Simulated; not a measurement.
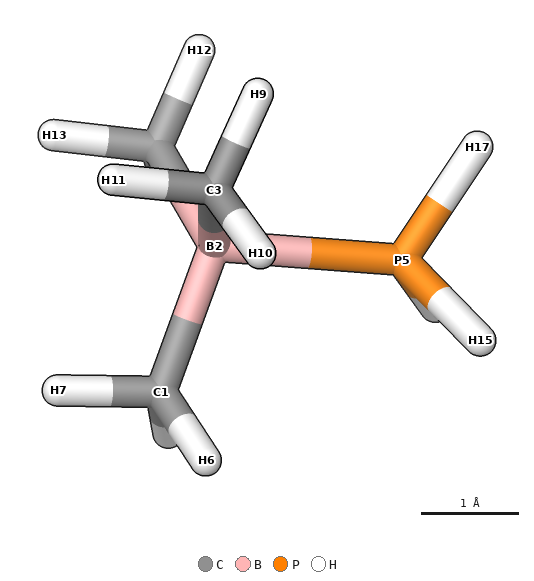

*The starting structure (stick view, seen at a tilt; atoms are numbered from 1 in the order of the input).*

Bond lengths as drawn: B–C 1.62 Å, B–P 2.00 Å, C–H 1.10 Å and H–P 1.41 Å.

**Run report: C3H12BP, molecular dynamics (part 1 of 2)**

- system: C3H12BP, SMILES C[B-](C)(C)[PH3+]
- method: RKS r2SCAN/6-31G*

The geometry comes from this level: PBE0-D4/def2-TZVP. Figures and captions count atoms from 1; the log counts them from 0 in places.

**Log**
```
Functional definition: r2SCAN
  name "r2SCAN"
  cite "Furness, Kaplan, Ning, Perdew & Sun, J. Phys. Chem. Lett. 11, 8208 (2020) doi:10.1021/acs.jpclett.0c02405"
  cite "Furness, Kaplan, Ning, Perdew & Sun, J. Phys. Chem. Lett. 11, 9248 (2020) doi:10.1021/acs.jpclett.0c03077"
  parent r2scan
  parameter k0 = 0.174
  parameter k1 = 0.065
  parameter a1 = 4.9479
  exchange = r2scan_x(k0 = k0, k1 = k1, a1 = a1)
  correlation = r2scan_c
1396 factors; their error is unknown
mean field evaluation 1: about -13254.9202 eV, gradient 7.2e1 eV
mean field evaluation 2: about -13215.5534 eV, gradient 1.3e2 eV
mean field evaluation 4: about -13267.7923 eV, gradient 6.8e0 eV
mean field evaluation 8: about -13267.8476 eV, gradient 3.3e-1 eV
mean field evaluation 16: about -13267.8478 eV, gradient 1.4e-5 eV
mean field -13267.84779466 eV, -487.5844131837 hartree, gradient 1.4e-5 eV, S^2 0.000000; 0 other end points of the search recorded, 0 dependent functions left out
the calculation of the forces begins
reference -13267.84780333 eV, -487.5844135020 hartree; 25, 25 occupied and 78, 78 virtual orbitals, 1396 factors
md step     0: t =     0.00 fs  T =  1000.0 K  F+E_penalty+E_count = -13267.84779466 eV  E_kin = 1.938900 eV  conserved = -13265.90889468 eV  (27 SCF iters)
these checks for a lower state are left out or cut short: starts, cluster_reference, orbital_swaps, neighbouring_geometries, increment
1396 factors; their error is unknown
mean field -13267.77118830 eV, -487.5815979516 hartree, gradient 1.1e-5 eV, S^2 0.000000; 0 other end points of the search recorded, 0 dependent functions left out
the calculation of the forces begins
reference -13267.77119693 eV, -487.5815982688 hartree; 25, 25 occupied and 78, 78 virtual orbitals, 1396 factors
md step     1: t =     0.50 fs  T =   960.9 K  F+E_penalty+E_count = -13267.77118830 eV  E_kin = 1.863053 eV  conserved = -13265.90813544 eV  (30 SCF iters)
[... from here on the SCF iterations and repeated set-up lines of each step are left out, up to the last step ...]
md step     2: t =     1.00 fs  T =   864.6 K  F+E_penalty+E_count = -13267.58101675 eV  E_kin = 1.676292 eV  conserved = -13265.90472916 eV  (29 SCF iters)
md step     3: t =     1.50 fs  T =   739.1 K  F+E_penalty+E_count = -13267.33255299 eV  E_kin = 1.432957 eV  conserved = -13265.89961542 eV  (29 SCF iters)
md step     4: t =     2.00 fs  T =   623.9 K  F+E_penalty+E_count = -13267.10498967 eV  E_kin = 1.209683 eV  conserved = -13265.89535517 eV  (29 SCF iters)
md step     5: t =     2.50 fs  T =   551.2 K  F+E_penalty+E_count = -13266.96309314 eV  E_kin = 1.068722 eV  conserved = -13265.89446579 eV  (29 SCF iters)
md step     6: t =     3.00 fs  T =   528.2 K  F+E_penalty+E_count = -13266.92100117 eV  E_kin = 1.024161 eV  conserved = -13265.89700080 eV  (29 SCF iters)
md step     7: t =     3.50 fs  T =   536.7 K  F+E_penalty+E_count = -13266.94106632 eV  E_kin = 1.040699 eV  conserved = -13265.90061741 eV  (29 SCF iters)
md step     8: t =     4.00 fs  T =   548.9 K  F+E_penalty+E_count = -13266.96699485 eV  E_kin = 1.064328 eV  conserved = -13265.90303274 eV  (29 SCF iters)
md step     9: t =     4.50 fs  T =   544.2 K  F+E_penalty+E_count = -13266.95810405 eV  E_kin = 1.055063 eV  conserved = -13265.90354713 eV  (29 SCF iters)
md step    10: t =     5.00 fs  T =   515.7 K  F+E_penalty+E_count = -13266.90182771 eV  E_kin = 0.999819 eV  conserved = -13265.90267464 eV  (29 SCF iters)
md step    11: t =     5.50 fs  T =   468.1 K  F+E_penalty+E_count = -13266.80787488 eV  E_kin = 0.907521 eV  conserved = -13265.90119069 eV  (30 SCF iters)
md step    12: t =     6.00 fs  T =   411.8 K  F+E_penalty+E_count = -13266.69707053 eV  E_kin = 0.798440 eV  conserved = -13265.89964296 eV  (29 SCF iters)
md step    13: t =     6.50 fs  T =   358.8 K  F+E_penalty+E_count = -13266.59277848 eV  E_kin = 0.695689 eV  conserved = -13265.89827827 eV  (29 SCF iters)
md step    14: t =     7.00 fs  T =   320.1 K  F+E_penalty+E_count = -13266.51646761 eV  E_kin = 0.620646 eV  conserved = -13265.89718622 eV  (29 SCF iters)
md step    15: t =     7.50 fs  T =   304.7 K  F+E_penalty+E_count = -13266.48566251 eV  E_kin = 0.590751 eV  conserved = -13265.89645898 eV  (30 SCF iters)
md step    16: t =     8.00 fs  T =   318.5 K  F+E_penalty+E_count = -13266.51204133 eV  E_kin = 0.617527 eV  conserved = -13265.89626544 eV  (29 SCF iters)
md step    17: t =     8.50 fs  T =   363.0 K  F+E_penalty+E_count = -13266.59864815 eV  E_kin = 0.703851 eV  conserved = -13265.89679291 eV  (29 SCF iters)
md step    18: t =     9.00 fs  T =   433.9 K  F+E_penalty+E_count = -13266.73709249 eV  E_kin = 0.841289 eV  conserved = -13265.89811142 eV  (29 SCF iters)
md step    19: t =     9.50 fs  T =   520.6 K  F+E_penalty+E_count = -13266.90668391 eV  E_kin = 1.009306 eV  conserved = -13265.90008464 eV  (29 SCF iters)
md step    20: t =    10.00 fs  T =   607.4 K  F+E_penalty+E_count = -13267.07678577 eV  E_kin = 1.177610 eV  conserved = -13265.90238115 eV  (29 SCF iters)
md step    21: t =    10.50 fs  T =   676.4 K  F+E_penalty+E_count = -13267.21226760 eV  E_kin = 1.311544 eV  conserved = -13265.90451957 eV  (29 SCF iters)
md step    22: t =    11.00 fs  T =   711.7 K  F+E_penalty+E_count = -13267.28137416 eV  E_kin = 1.379953 eV  conserved = -13265.90587919 eV  (29 SCF iters)
md step    23: t =    11.50 fs  T =   704.0 K  F+E_penalty+E_count = -13267.26552861 eV  E_kin = 1.364907 eV  conserved = -13265.90577541 eV  (29 SCF iters)
md step    24: t =    12.00 fs  T =   655.8 K  F+E_penalty+E_count = -13267.16945538 eV  E_kin = 1.271505 eV  conserved = -13265.90379200 eV  (30 SCF iters)
md step    25: t =    12.50 fs  T =   584.1 K  F+E_penalty+E_count = -13267.02638596 eV  E_kin = 1.132512 eV  conserved = -13265.90036400 eV  (29 SCF iters)
md step    26: t =    13.00 fs  T =   515.8 K  F+E_penalty+E_count = -13266.89005055 eV  E_kin = 1.000026 eV  conserved = -13265.89711189 eV  (29 SCF iters)
md step    27: t =    13.50 fs  T =   475.3 K  F+E_penalty+E_count = -13266.80995676 eV  E_kin = 0.921586 eV  conserved = -13265.89602000 eV  (29 SCF iters)
md step    28: t =    14.00 fs  T =   470.9 K  F+E_penalty+E_count = -13266.80260952 eV  E_kin = 0.913119 eV  conserved = -13265.89770052 eV  (29 SCF iters)
md step    29: t =    14.50 fs  T =   490.4 K  F+E_penalty+E_count = -13266.84281565 eV  E_kin = 0.950900 eV  conserved = -13265.90072076 eV  (29 SCF iters)
these checks for a lower state are left out or cut short: starts, cluster_reference, orbital_swaps, neighbouring_geometries, increment
1396 factors; their error is unknown
mean field -13266.88400609 eV, -487.5489946069 hartree, gradient 1.1e-5 eV, S^2 0.000000; 0 other end points of the search recorded, 0 dependent functions left out
the calculation of the forces begins
reference -13266.88401488 eV, -487.5489949297 hartree; 25, 25 occupied and 78, 78 virtual orbitals, 1396 factors
1396 factors; their error is unknown
mean field evaluation 256: about -13266.9582 eV, gradient 1.1e-1 eV
mean field -13266.88400609 eV, -487.5489946069 hartree, gradient 1.4e-5 eV, S^2 0.000000; 1 other end points of the search recorded, 0 dependent functions left out
the calculation of the forces begins
reference -13266.88401488 eV, -487.5489949297 hartree; 25, 25 occupied and 78, 78 virtual orbitals, 1396 factors
md step    30: t =    15.00 fs  T =   510.8 K  F+E_penalty+E_count = -13266.88400609 eV  E_kin = 0.990418 eV  conserved = -13265.90303764 eV  (30 SCF iters)
```

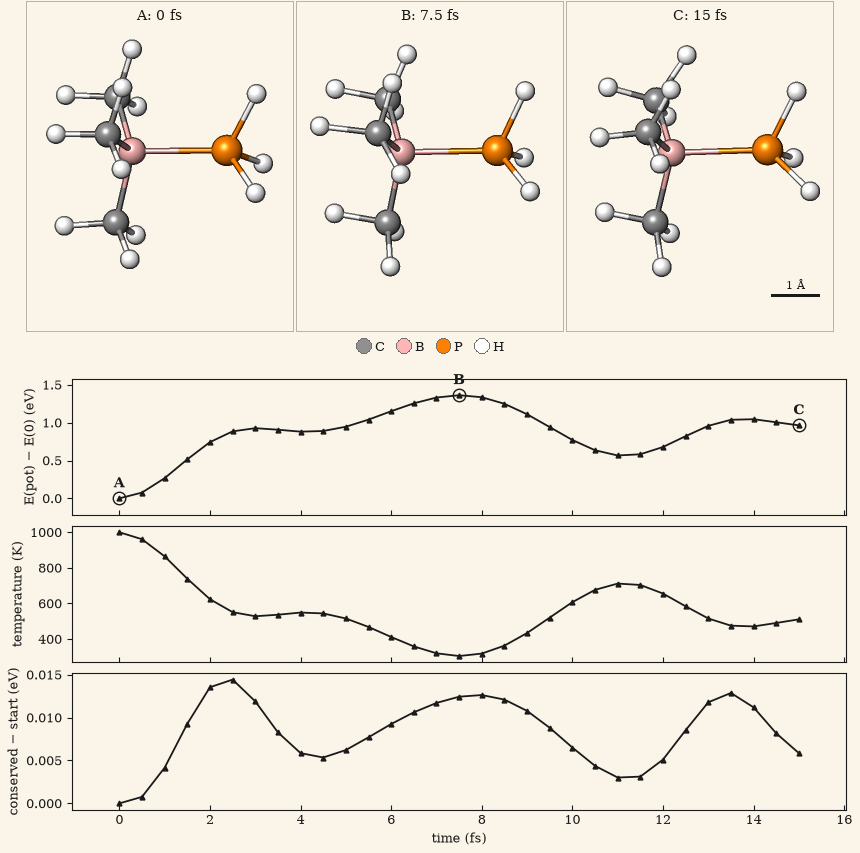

*Frames of the molecular dynamics (ball-and-stick, seen at an oblique angle) above the curves, on which the letters mark them.*

The trajectory kept here has 31 frames over 15 fs. The temperature starts at 1000 K, ranges from 305 to 1000 K and averages 521 K over the second half. The potential energy ends 0.964 eV above its first value. The conserved quantity stays within 0.014 eV. After an unweighted best fit of the last frame on the first, the root-mean-square displacement is 0.23 Å, and H12 has moved furthest (0.43 Å).

```
Total energy: -13266.88401488 eV, -487.5489949297 hartree
Atom 0 at    -0.538415     0.292704    -1.615674 Å, force    -0.321966    -0.446790     0.013450 eV/Å
Atom 1 at     0.154913    -0.057980    -0.188467 Å, force    -0.318488     0.532673     0.288310 eV/Å
Atom 2 at     1.597142     0.601206     0.236969 Å, force    -1.580800     1.763718     0.297394 eV/Å
Atom 3 at     0.067768    -1.688875     0.009467 Å, force     0.383672     1.048443     3.034636 eV/Å
Atom 4 at    -1.083538     0.687997     1.243149 Å, force    -1.127966     0.079594    -0.109327 eV/Å
Atom 5 at    -0.680466     1.281003    -2.030499 Å, force     0.319557     0.840081     0.246555 eV/Å
Atom 6 at     0.295959    -0.147410    -2.155088 Å, force    -0.019503    -0.313806    -1.109291 eV/Å
Atom 7 at    -1.495049    -0.231028    -1.889974 Å, force     0.876346    -0.090314     0.438809 eV/Å
Atom 8 at     1.841297     0.481984     1.289103 Å, force     0.652044    -0.931506     0.153857 eV/Å
Atom 9 at     1.687097     1.698125     0.185650 Å, force    -1.160054     0.552414     0.029680 eV/Å
Atom 10 at     2.382658     0.498408    -0.450210 Å, force     1.717167    -1.672040    -0.885324 eV/Å
Atom 11 at     0.057123    -1.997666     1.127577 Å, force     0.352027     0.310159    -1.415425 eV/Å
Atom 12 at     1.043752    -1.984610    -0.383180 Å, force    -0.255024    -0.759483    -0.349513 eV/Å
Atom 13 at    -0.830377    -2.136294    -0.377088 Å, force    -0.165727    -0.474179    -0.855644 eV/Å
Atom 14 at    -1.572092     2.049895     1.447864 Å, force     0.358081    -0.782833    -0.226970 eV/Å
Atom 15 at    -2.341278     0.017917     1.088608 Å, force     0.238368     0.343288     0.189600 eV/Å
Atom 16 at    -0.847729     0.351559     2.587899 Å, force     0.052264     0.000579     0.259204 eV/Å
Dipole moment:    -0.359395     0.258379     0.431435 e Å
```

**Trajectory as extended XYZ (Å, eV, eV/Å), 13 of the 31 frames kept, from step=0 to step=30**
```
17
Properties=species:S:1:pos:R:3:forces:R:3 step=0 time_fs=0.0 energy=-13267.84779 temperature=1000.0
C    -0.4890    0.3697   -1.5762   -0.0019  -0.0003   0.0285
B     0.1485   -0.0891   -0.1608    0.0378  -0.0209  -0.0408
C     1.5651    0.6117    0.1897   -0.0291  -0.0017   0.0067
C     0.1143   -1.6865    0.0989   -0.0124   0.0263   0.0086
P    -1.1131    0.6557    1.2070    0.0205  -0.0130  -0.0215
H    -0.5414    1.4555   -1.7153   -0.0080   0.1547  -0.0351
H     0.1636   -0.0102   -2.3718    0.0901  -0.0532  -0.1046
H    -1.4856   -0.0403   -1.7751   -0.1416  -0.0573  -0.0437
H     1.9552    0.3655    1.1837    0.0712  -0.0320   0.1384
H     1.5632    1.7033    0.0934    0.0158   0.1572  -0.0158
H     2.3046    0.2413   -0.5308    0.0972  -0.0518  -0.0984
H     0.4689   -1.9889    1.0907    0.0544  -0.0577   0.1375
H     0.7926   -2.1543   -0.6252    0.0920  -0.0593  -0.0992
H    -0.8675   -2.1472   -0.0586   -0.1344  -0.0804  -0.0253
H    -1.3080    2.0521    1.2446   -0.0398   0.0836   0.0350
H    -2.4593    0.2359    1.1763   -0.0940  -0.0020   0.0311
H    -0.8312    0.4256    2.5697   -0.0176   0.0076   0.0986
17
Properties=species:S:1:pos:R:3:forces:R:3 step=2 time_fs=1.0 energy=-13267.58102 temperature=864.6
C    -0.4976    0.3713   -1.5748   -0.0595  -1.4342   0.1488
B     0.1470   -0.0898   -0.1658    0.1662   0.1055   0.1449
C     1.5774    0.6173    0.1921   -2.3242  -0.3579   1.3351
C     0.1070   -1.6816    0.0915    1.3773   0.1707   1.1610
P    -1.1106    0.6586    1.2094   -0.4013   0.2765  -0.1421
H    -0.5225    1.4194   -1.7451   -0.2549   1.3137  -0.1761
H     0.1656   -0.0314   -2.3373    0.3715  -0.1525  -0.3682
H    -1.4733   -0.0931   -1.8055   -0.0011   0.2982   0.1336
H     1.9620    0.3403    1.1656    0.0442   0.1082   0.6953
H     1.5032    1.6777    0.0976    0.3321   1.1136  -0.0685
H     2.2742    0.2338   -0.4595    1.8959  -0.7622  -2.0822
H     0.4646   -1.9901    1.1186   -0.3442   0.1847  -0.7795
H     0.7844   -2.1695   -0.6084    0.4930  -0.0014  -0.2543
H    -0.8149   -2.1595   -0.1071   -1.5411  -0.5713  -0.0423
H    -1.3135    2.0851    1.2569   -0.0263  -0.5828   0.0277
H    -2.4618    0.1886    1.1623    0.2929   0.2614   0.0759
H    -0.8281    0.4112    2.5654   -0.0203   0.0298   0.1909
17
Properties=species:S:1:pos:R:3:forces:R:3 step=5 time_fs=2.5 energy=-13266.96309 temperature=551.2
C    -0.5107    0.3712   -1.5725   -0.0299  -2.7227   0.0309
B     0.1452   -0.0906   -0.1731    0.3053   0.2583   0.3622
C     1.5919    0.6252    0.1980   -4.1802  -0.5290   2.2556
C     0.0982   -1.6740    0.0823    2.2153  -0.0020   1.9440
P    -1.1072    0.6632    1.2130   -0.8425   0.4134  -0.2146
H    -0.4992    1.3908   -1.7935   -0.4734   2.0497  -0.3470
H     0.1757   -0.0659   -2.2924    0.5410  -0.1489  -0.4743
H    -1.4544   -0.1659   -1.8482    0.1891   0.8113   0.3784
H     1.9728    0.3049    1.1521   -0.1078   0.3551   1.1551
H     1.4201    1.6606    0.1027    0.7269   1.6286  -0.0989
H     2.2667    0.2070   -0.3940    3.2616  -1.2865  -3.6215
H     0.4511   -1.9885    1.1450   -0.6884   0.3397  -1.4933
H     0.7817   -2.1920   -0.5877    0.8618   0.1987  -0.2771
H    -0.7660   -2.1891   -0.1806   -2.4176  -0.8194   0.0044
H    -1.3221    2.1227    1.2759   -0.0211  -1.2221   0.0098
H    -2.4594    0.1229    1.1427    0.6947   0.6036   0.1401
H    -0.8238    0.3901    2.5624   -0.0348   0.0721   0.2462
```

Time and hardware: the run behind this (17 atoms in its input) took 88 s of wall time on 4 threads of Arm Neoverse V1. The command was `dft run in.yaml --threads 4 --pin off --events-out ev --progress --plain --max-ram 11315MiB`. The host was shared, so the time is rough. The program was a development build.
